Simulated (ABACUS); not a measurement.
## Run report: GaAs, single-point calculation at one volume of an equation of state (part 1 of 2)

The run: single-point calculation at one volume of an equation of state of GaAs (F-43m, 2 atoms in the cell). Method and program: Kohn-Sham DFT of a periodic cell, TPSS, SG15 ONCV 1.2 PBE, no spin polarisation (ABACUS 3.10.1).

The structure derives from an entry of the Crystallography Open Database. It belongs to a series of runs on one base structure; here: volume scaled by 1.06.

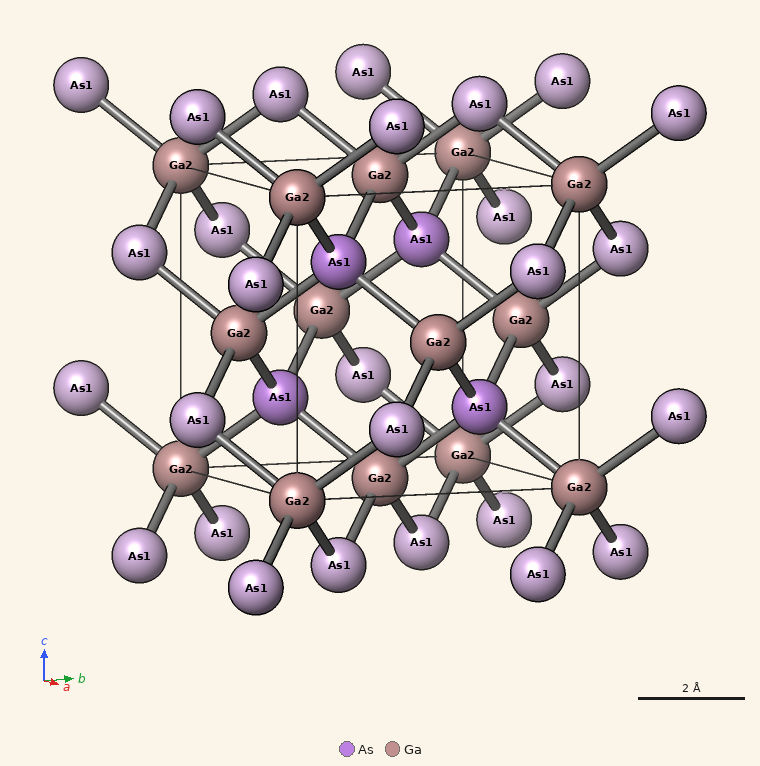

*The structure as given in the input (ball-and-stick view of the cell 4 times as large as that of the calculation, set on its symmetry axes, seen slightly off an axis; neighbours outside the cell are drawn fainter; atoms are numbered from 1 in the order of the input).*

Near neighbours in the crystal (not all of them lie inside the picture): As has 4 Ga at 2.50 Å; Ga has 4 As at 2.50 Å.

**Input file**
```python
"""ABACUS run from a structure file: ASE reads it, the script writes STRU, KPT and INPUT."""
import re
import subprocess
from ase.io import read
from ase.units import Bohr

atoms = read("POSCAR")
atoms = atoms[(-atoms.numbers).argsort(kind="stable")]  # ABACUS lists atoms element by element
pseudo = {'As': 'As_ONCV_PBE-1.2.upf', 'Ga': 'Ga_ONCV_PBE-1.2.upf'}
orbital = {}
magmoms = None
kmesh = [5, 5, 5]
params = {
    'suffix': 'GaAs',
    'calculation': 'scf',
    'basis_type': 'pw',
    'pseudo_dir': './',
    'symmetry': 1,
    'dft_functional': 'MGGA_X_TPSS+MGGA_C_TPSS',
    'ecutwfc': 97,
    'pseudo_rcut': 10,
    'nspin': 1,
    'nbands': 13,
    'ks_solver': 'dav',
    'smearing_method': 'fd',
    'smearing_sigma': 0.00367493,
    'scf_thr': 1e-08,
    'scf_nmax': 100,
    'mixing_type': 'broyden',
    'mixing_beta': 0.7,
    'cal_force': 1,
    'cal_stress': 1,
    'mixing_tau': 1,
    'kpar': 4,
}

symbols = atoms.get_chemical_symbols()
elements = list(dict.fromkeys(symbols))
lines = ["ATOMIC_SPECIES"] + [f"{e} {atoms.get_masses()[symbols.index(e)]:.4f} {pseudo[e]}" for e in elements]
if orbital:
    lines += ["", "NUMERICAL_ORBITAL"] + [orbital[e] for e in elements]
lines += ["", "LATTICE_CONSTANT", f"{1 / Bohr:.10f}", "", "LATTICE_VECTORS"]
lines += [" ".join(f"{x:.10f}" for x in v) for v in atoms.cell]
lines += ["", "ATOMIC_POSITIONS", "Direct"]
for e in elements:
    lines += ["", e, "0.0", str(symbols.count(e))]
    for i, p in enumerate(atoms.get_scaled_positions(wrap=False)):
        if symbols[i] == e:
            mag = "" if magmoms is None else " mag " + " ".join(str(x) for x in (magmoms[i] if isinstance(magmoms[i], list) else [magmoms[i]]))
            lines.append(" ".join(f"{x:.10f}" for x in p) + " 1 1 1" + mag)
open("STRU", "w").write("\n".join(lines) + "\n")
open("KPT", "w").write("K_POINTS\n0\nGamma\n%d %d %d 0 0 0\n" % tuple(kmesh))
open("INPUT", "w").write("INPUT_PARAMETERS\n" + "".join(f"{k:<20s}{v}\n" for k, v in params.items()))

done = subprocess.run(['mpirun', '-np', '4', 'abacus'])
if done.returncode:
    raise SystemExit(done.returncode)
log = open("OUT.GaAs/running_scf.log").read()
print("final energy (eV):", re.findall(r"FINAL_ETOT_IS (\S+)", log))
```

**File POSCAR**
```
GaAs
1.0
    0.0000000000      2.8822925071      2.8822925071
    2.8822925071      0.0000000000      2.8822925071
    2.8822925071      2.8822925071      0.0000000000
As Ga
1 1
Direct
    0.7500000000      0.7500000000      0.7500000000
    0.0000000000      0.0000000000      0.0000000000
```

**File INPUT**
```
INPUT_PARAMETERS
suffix              GaAs
calculation         scf
basis_type          pw
pseudo_dir          ./
symmetry            1
dft_functional      MGGA_X_TPSS+MGGA_C_TPSS
ecutwfc             97
pseudo_rcut         10
nspin               1
nbands              13
ks_solver           dav
smearing_method     fd
smearing_sigma      0.00367493
scf_thr             1e-08
scf_nmax            100
mixing_type         broyden
mixing_beta         0.7
cal_force           1
cal_stress          1
mixing_tau          1
kpar                4
```

**File STRU**
```
ATOMIC_SPECIES
As 74.9216 As_ONCV_PBE-1.2.upf
Ga 69.7230 Ga_ONCV_PBE-1.2.upf

LATTICE_CONSTANT
1.8897261258

LATTICE_VECTORS
0.0000000000 2.8822925071 2.8822925071
2.8822925071 0.0000000000 2.8822925071
2.8822925071 2.8822925071 0.0000000000

ATOMIC_POSITIONS
Direct

As
0.0
1
0.7500000000 0.7500000000 0.7500000000 1 1 1

Ga
0.0
1
0.0000000000 0.0000000000 -0.0000000000 1 1 1
```

**File KPT**
```
K_POINTS
0
Gamma
5 5 5 0 0 0
```

Run as:
```bash
OMP_NUM_THREADS=1 python run_abacus.py > log
```

**What the program printed**
```
ABACUS v3.10.1

               Atomic-orbital Based Ab-initio Computation at UStc

 ------------------------------------------------------------------------------------

 READING GENERAL INFORMATION
                           global_out_dir = OUT.GaAs/
                           global_in_card = INPUT
                               pseudo_dir = ./
                              orbital_dir =
                                    DSIZE = 4
                                    GSIZE = 1

 READING UNITCELL INFORMATION
                                    ntype = 2
                  lattice constant (Bohr) = 1.88973
              lattice constant (Angstrom) = 1

 READING ATOM TYPE 1
                               atom label = As
                      L=0, number of zeta = 1
                      L=1, number of zeta = 1
                      L=2, number of zeta = 1
             number of atom for this type = 1

 READING ATOM TYPE 2
                               atom label = Ga
                      L=0, number of zeta = 1
                      L=1, number of zeta = 1
                      L=2, number of zeta = 1
             number of atom for this type = 1

                        TOTAL ATOM NUMBER = 2
DIRECT COORDINATES
    atom                   x                   y                   z     mag                  vx                  vy                  vz
taud_As1            0.7500000000        0.7500000000        0.7500000000  0.0000        0.0000000000        0.0000000000        0.0000000000
taud_Ga1            0.0000000000        0.0000000000        0.0000000000  0.0000        0.0000000000        0.0000000000        0.0000000000

                          Volume (Bohr^3) = 323.177
                             Volume (A^3) = 47.8899

 Lattice vectors: (Cartesian coordinate: in unit of a_0)
                   +0            +2.88229            +2.88229
             +2.88229                  +0            +2.88229
             +2.88229            +2.88229                  +0
 Reciprocal vectors: (Cartesian coordinate: in unit of 2 pi/a_0)
            -0.173473           +0.173473           +0.173473
            +0.173473           -0.173473           +0.173473
            +0.173473           +0.173473           -0.173473
 The esolver type has been set to : ksdft_pw

                PAO radial cut off (Bohr) = 10

 Read in pseudopotential file is As_ONCV_PBE-1.2.upf
                     pseudopotential type = NC
          exchange-correlation functional = PBE
                 nonlocal core correction = 0
                        valence electrons = 5
                                     lmax = 2
                           number of zeta = 0
                     number of projectors = 6
                           L of projector = 0
                           L of projector = 0
                           L of projector = 1
                           L of projector = 1
                           L of projector = 2
                           L of projector = 2
 XC functional updated to : MGGA_X_TPSS+MGGA_C_TPSS
          exchange-correlation functional = MGGA_X_TPSS+MGGA_C_TPSS
                PAO radial cut off (Bohr) = 10

 Read in pseudopotential file is Ga_ONCV_PBE-1.2.upf
                     pseudopotential type = NC
          exchange-correlation functional = PBE
                 nonlocal core correction = 0
                        valence electrons = 13
                                     lmax = 2
                           number of zeta = 0
                     number of projectors = 6
                           L of projector = 0
                           L of projector = 0
                           L of projector = 1
                           L of projector = 1
                           L of projector = 2
                           L of projector = 2
 XC functional updated to : MGGA_X_TPSS+MGGA_C_TPSS
          exchange-correlation functional = MGGA_X_TPSS+MGGA_C_TPSS
     initial pseudo atomic orbital number = 0

 SETUP THE ELECTRONS NUMBER
            electron number of element As = 5
      total electron number of element As = 5
            electron number of element Ga = 13
      total electron number of element Ga = 13
            AUTOSET number of electrons:  = 18
                           occupied bands = 9
                                   NBANDS = 13
                                   NLOCAL = 18

%%%%%%%%%%%%%%%%%%%%%%%%%%%%%%%%%%%%%%%%%%%%%%%%%%%%%%%%%%%%%%%%%%%%%%%%%%%%%%%%%%%%%%%%%%%%%%%%%%%%%%%%%%
 Warning: the number of valence electrons in pseudopotential > 3 for Ga: [Ar] 3d10 4s2 4p1
 Pseudopotentials with additional electrons can yield (more) accurate outcomes, but may be less efficient.
 If you're confident that your chosen pseudopotential is appropriate, you can safely ignore this warning.
%%%%%%%%%%%%%%%%%%%%%%%%%%%%%%%%%%%%%%%%%%%%%%%%%%%%%%%%%%%%%%%%%%%%%%%%%%%%%%%%%%%%%%%%%%%%%%%%%%%%%%%%%%

 SETUP THE PLANE WAVE BASIS
 energy cutoff for charge/potential (unit:Ry) = 388
            fft grid for charge/potential = [ 50, 50, 50 ]
                        fft grid division = [ 1, 1, 1 ]
        big fft grid for charge/potential = [ 50, 50, 50 ]
                                     nbxx = 125000
                                     nrxx = 125000

 SETUP PLANE WAVES FOR CHARGE/POTENTIAL
                    number of plane waves = 41655
                         number of sticks = 1585

 PARALLEL PW FOR CHARGE/POTENTIAL
     PROC   COLUMNS(POT)             PW
        1           1585          41655
 --------------- sum -------------------
        1           1585          41655
                            number of |g| = 391
                                  max |g| = 35.0281
                                  min |g| = 0

----------- Double Check Mixing Parameters Begin ------------
mixing_type: broyden
mixing_beta: 0.7
mixing_gg0: 1
mixing_gg0_min: 0.1
mixing_ndim: 8
----------- Double Check Mixing Parameters End ------------

 LATTICE VECTORS: (CARTESIAN COORDINATE: IN UNIT OF A0)
                   +0            +2.88229            +2.88229
             +2.88229                  +0            +2.88229
             +2.88229            +2.88229                  +0
                       right hand lattice = 1
                                   NORM_A = 4.07618
                                   NORM_B = 4.07618
                                   NORM_C = 4.07618
                           ALPHA (DEGREE) = 60
                           BETA  (DEGREE) = 60
                           GAMMA (DEGREE) = 60

 The lattice vectors have been changed (STRU_SIMPLE.cif)

(for optimal symmetric configuration:)
                             BRAVAIS TYPE = 3
                     BRAVAIS LATTICE NAME = 03. Cubic F (face-centered)
                                    ibrav = 3
                                    IBRAV = 3
                                  BRAVAIS = FACE CENTERED CUBIC
                       LATTICE CONSTANT A = 5.76459
Original cell was already a primitive cell.
                        ROTATION MATRICES = 48
              PURE POINT GROUP OPERATIONS = 24
                   SPACE GROUP OPERATIONS = 24
                                       C2 = 3
                                       C3 = 8
                                       C4 = 0
                                       C6 = 0
                                       S1 = 6
                                       S3 = 0
                                       S4 = 6
                                       S6 = 0
                              POINT GROUP = T_d
                                       C2 = 3
                                       C3 = 8
                                       C4 = 0
                                       C6 = 0
                                       S1 = 6
                                       S3 = 0
                                       S4 = 6
                                       S6 = 0
               POINT GROUP IN SPACE GROUP = T_d

 SETUP K-POINTS
                                    nspin = 1
                   Input type of k points = Monkhorst-Pack(Gamma)
                                   nkstot = 125
                       right hand lattice = 1
(for reciprocal lattice: )
                             BRAVAIS TYPE = 2
                     BRAVAIS LATTICE NAME = 02. Cubic I (body-centered)
                                    ibrav = 2
                       right hand lattice = 1
(for k-lattice: )
                             BRAVAIS TYPE = 2
                     BRAVAIS LATTICE NAME = 02. Cubic I (body-centered)
                                    ibrav = 2
                       right hand lattice = 1
                        ROTATION MATRICES = 48
                               nkstot_ibz = 10
K-POINTS REDUCTION ACCORDING TO SYMMETRY
     IBZ    DIRECT_X    DIRECT_Y    DIRECT_Z  WEIGHT  ibz2bz
       1  0.00000000  0.00000000  0.00000000  0.0080       0
       2  0.20000000  0.20000000  0.20000000  0.0640       1
       3  0.40000000  0.40000000  0.40000000  0.0640       2
       4  0.20000000  0.20000000  0.00000000  0.0480       6
       5  0.40000000  0.40000000  0.20000000  0.1920       7
       6 -0.40000000  0.40000000  0.40000000  0.1920       8
       7  0.40000000  0.20000000  0.20000000  0.0960       9
       8  0.40000000  0.40000000  0.00000000  0.0480      12
       9 -0.20000000  0.40000000  0.40000000  0.0960      13
      10 -0.40000000  0.40000000  0.20000000  0.1920      38

                               nkstot now = 10
[... K-POINTS DIRECT COORDINATES: 10 rows ...]

           k-point number in this process = 3
       minimum distributed K point number = 2
[... stars of the k points ...]

[... K-POINTS CARTESIAN COORDINATES: 3 rows ...]

[... K-POINTS DIRECT COORDINATES: 3 rows ...]

 SETUP PLANE WAVES FOR WAVE FUNCTIONS
     energy cutoff for wavefunc (unit:Ry) = 97
              fft grid for wave functions = [ 50, 50, 50 ]
                    number of plane waves = 5961
                         number of sticks = 433
```
